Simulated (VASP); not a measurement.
# Density of states of V₂O₅

V₂O₅ (space group Pmmn, No. 59), with a = 3.616 Å, b = 11.676 Å and c = 4.248 Å. Computed with rev-vdW-DF2+U in VASP (9 × 3 × 8 k-points). An effective U acts on V d (4 eV). The curves are smoothed (Gaussian, σ = 0.1 eV). Projections count the spheres around the atoms, so they don't add up to the total; percentages are shares of the projected part. Zero is the top of the valence band.

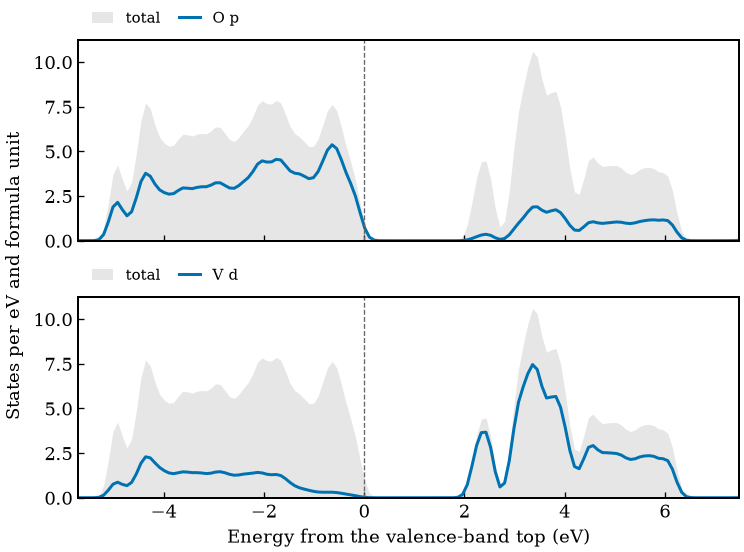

## Read from the plot

1. What are the lowest empty states made of?
2. What are the highest filled states made of?
3. Read off the gap.

## Answers

1. Mainly V d (82 %) with O p (16 %), counted over 1.5 eV from the edge.
2. Almost purely O p (92 %), counted over the uppermost 1 eV.
3. About 2.1 eV.

Run time: 5.5 min on 8 MPI ranks of Intel Xeon 6975P-C (Granite Rapids), shared host (VASP, SCF and DOS, rev-vdW-DF2+U, spin-polarised, V2O5, 14 atoms, k-mesh 9×3×8, cutoff 520 eV).
